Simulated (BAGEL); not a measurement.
# HF/6-31G(d) (density fitting with qzvpp-jkfit, spherical functions) run of CH4O (methanol)

Aim: the vertical ionisation energy of CH4O (methanol) at HF/6-31G* (density fitting with qzvpp-jkfit, spherical functions), from 2 runs. 

The results are computed with BAGEL 1.2.2.

16 further runs of the same task are left out: 16 set aside as unsound or not needed.

**The experiment to reproduce.**

NIST CCCBDB quotes, for the gas: vertical ionisation energy 10.96 eV; dipole moment 1.7 D.

The results are compared with them further down.

## 1. The molecule

CH4O has 6 atoms, charge 0, and is taken as a singlet. As SMILES, `CO`. Geometry: relaxed at PBE0-D4/def2-TZVP.

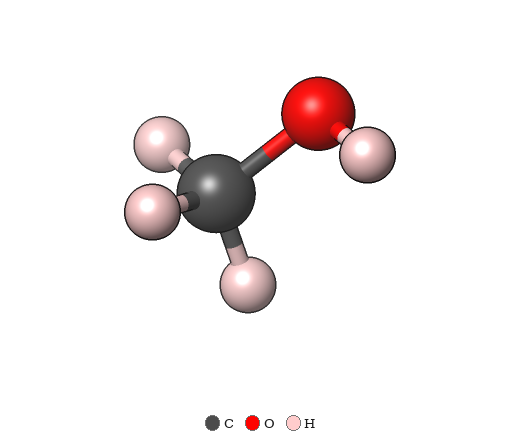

Viewed from a chosen angle; carbon dark grey, oxygen red, hydrogen pink.

## 2. The energy at HF/6-31G(d) (density fitting with qzvpp-jkfit, spherical functions)

Input file input.json:

```json
{ "bagel": [

{
  "title": "molecule",
  "basis": "6-31gs.json",
  "df_basis": "qzvpp-jkfit",
  "angstrom": true,
  "geometry": [
    { "atom": "C", "xyz": [   -0.088400,   -0.207400,   -0.275700 ] },
    { "atom": "O", "xyz": [   -0.165000,    0.316500,    1.030100 ] },
    { "atom": "H", "xyz": [   -0.864700,   -0.968400,   -0.360900 ] },
    { "atom": "H", "xyz": [    0.878800,   -0.683600,   -0.479200 ] },
    { "atom": "H", "xyz": [   -0.272700,    0.554400,   -1.043400 ] },
    { "atom": "H", "xyz": [    0.512100,    0.988500,    1.129100 ] }
  ]
},
{ "title": "hf" },
{ "title": "print", "file": "orbitals.molden", "orbitals": true }

]}
```

The basis set 6-31G* is read from a file made from the Basis Set Exchange's data (not shown).

Run with:

```console
$ BAGEL_NUM_THREADS=1 BAGEL input.json > input.out
```

Standard output:

```text
* using 1 threads per process

  ===============================================================
  ===============================================================

  *** Geometry ***

  { "atom" : "C", "xyz" : [     -0.167052,     -0.391929,     -0.520997 ] },
  { "atom" : "O", "xyz" : [     -0.311805,      0.598098,      1.946607 ] },
  { "atom" : "H", "xyz" : [     -1.634046,     -1.830011,     -0.682002 ] },
  { "atom" : "H", "xyz" : [      1.660691,     -1.291817,     -0.905557 ] },
  { "atom" : "H", "xyz" : [     -0.515328,      1.047664,     -1.971740 ] },
  { "atom" : "H", "xyz" : [      0.967729,      1.867994,      2.133690 ] },

  Number of auxiliary basis functions:      224

  Since a DF basis is specified, we compute 2- and 3-index integrals:
    o Being stored without compression. Storage requirement is 0.002 GB

  Number of basis functions:       36
  Number of electrons      :       18

    * METHOD: MOLECULE                             0.03

  *** RHF ***

  === Nuclear Repulsion ===
    40.4580026066

      * DIIS with orbital gradients will be used.

  === RHF iteration (6-31gs.json) ===
      0       -114.91863762          0.03482121           0.00
      1       -114.99950532          0.01893964           0.00
      2       -115.03294138          0.00274780           0.00
      3       -115.03370998          0.00047042           0.00
      4       -115.03373427          0.00011783           0.00
      5       -115.03373623          0.00002715           0.00
      6       -115.03373639          0.00000558           0.00
      7       -115.03373640          0.00000103           0.00
      8       -115.03373640          0.00000027           0.00
      9       -115.03373640          0.00000011           0.00
     10       -115.03373640          0.00000003           0.00
     11       -115.03373640          0.00000001           0.00
    * SCF iteration converged.

    * Permanent dipole moment:
           (   -0.487909,    -0.216015,     0.517021) a.u.

    * METHOD: HF                                   0.06

    * METHOD: PRINT                                0.00

  ===============================================================
```

Wall time 0.26 s (1 thread of Arm Neoverse V2, shared host).

## 3. The doublet cation, same level

Input file job.json:

```json
{ "bagel": [

{
  "title": "molecule",
  "basis": "6-31gs.json",
  "df_basis": "qzvpp-jkfit",
  "angstrom": "true",
  "geometry": [
    { "atom": "C", "xyz": [   -0.088400,   -0.207400,   -0.275700 ] },
    { "atom": "O", "xyz": [   -0.165000,    0.316500,    1.030100 ] },
    { "atom": "H", "xyz": [   -0.864700,   -0.968400,   -0.360900 ] },
    { "atom": "H", "xyz": [    0.878800,   -0.683600,   -0.479200 ] },
    { "atom": "H", "xyz": [   -0.272700,    0.554400,   -1.043400 ] },
    { "atom": "H", "xyz": [    0.512100,    0.988500,    1.129100 ] }
  ]
},
{ "title": "uhf", "charge": 1, "nopen": 1 },
{ "title": "print", "file": "orbitals.molden", "orbitals": "true" }

]}
```

The basis set 6-31G* is read from a file made from the Basis Set Exchange's data (not shown).

Run with:

```console
$ BAGEL_NUM_THREADS=1 BAGEL job.json > job.out
```

Standard output:

```text
* using 1 threads per process

  ===============================================================
  ===============================================================

  *** Geometry ***

  { "atom" : "C", "xyz" : [     -0.167052,     -0.391929,     -0.520997 ] },
  { "atom" : "O", "xyz" : [     -0.311805,      0.598098,      1.946607 ] },
  { "atom" : "H", "xyz" : [     -1.634046,     -1.830011,     -0.682002 ] },
  { "atom" : "H", "xyz" : [      1.660691,     -1.291817,     -0.905557 ] },
  { "atom" : "H", "xyz" : [     -0.515328,      1.047664,     -1.971740 ] },
  { "atom" : "H", "xyz" : [      0.967729,      1.867994,      2.133690 ] },

  Number of auxiliary basis functions:      224

  Since a DF basis is specified, we compute 2- and 3-index integrals:
    o Being stored without compression. Storage requirement is 0.002 GB

  Number of basis functions:       36
  Number of electrons      :       18

    * METHOD: MOLECULE                             0.03

  *** Open-shell HF ***

  === Nuclear Repulsion ===
    40.4580026066

      * DIIS with orbital gradients will be used.

  === UHF iteration (6-31gs.json) ===
      0       -114.53780308          0.05679812           0.00
      1       -114.61163276          0.04137673           0.00
      2       -114.64175336          0.02584069           0.00
      3       -114.66384360          0.00820988           0.00
      4       -114.67533460          0.00408962           0.00
      5       -114.67887631          0.00131326           0.00
      6       -114.67896511          0.00023968           0.00
      7       -114.67899002          0.00004926           0.00
      8       -114.67899677          0.00001795           0.00
      9       -114.67899852          0.00000967           0.00
     10       -114.67899924          0.00000507           0.00
     11       -114.67899942          0.00000100           0.00
     12       -114.67899942          0.00000031           0.00
     13       -114.67899943          0.00000013           0.00
     14       -114.67899943          0.00000006           0.00
     15       -114.67899943          0.00000003           0.00
     16       -114.67899943          0.00000003           0.00
     17       -114.67899943          0.00000002           0.00
     18       -114.67899943          0.00000001           0.00
     19       -114.67899943          0.00000001           0.00
    * SCF iteration converged.

    * S^2 (UHF) is 0.7606

    * Permanent dipole moment:
           (   -0.579173,    -0.475217,     0.134895) a.u.

    * METHOD: UHF                                  0.12

    * METHOD: PRINT                                0.00

  ===============================================================
```

Wall time 0.3 s (1 thread of Arm Neoverse V2, shared host).

## 4. Outcome

At HF/6-31G* (density fitting with qzvpp-jkfit, spherical functions):

| quantity | value |
| --- | --- |
| singlet CH4O: total energy | -115.03374 Eh |
| singlet CH4O: dipole moment | 1.89 D |
| singlet CH4O: HOMO energy | -12.08 eV |
| singlet CH4O: LUMO energy | 6.16 eV |
| singlet CH4O: HOMO–LUMO gap | 18.24 eV |
| doublet cation: total energy | -114.67900 Eh |
| doublet cation: ⟨S²⟩ | 0.761 |
| vertical ionisation energy (to the doublet cation) | 9.653 eV |

Removing an electron at fixed nuclei costs 9.65 eV (223 kcal/mol). The negative HOMO energy of the first species, 12.08 eV, lies 2.42 eV above that difference. The measured vertical value is 10.96 eV (NIST CCCBDB): this level is 1.31 eV (12 %) too low. At HF/6-31G*: The measured dipole moment is 1.70 D (NIST CCCBDB); the computed value is 0.19 D (11 %) too high.
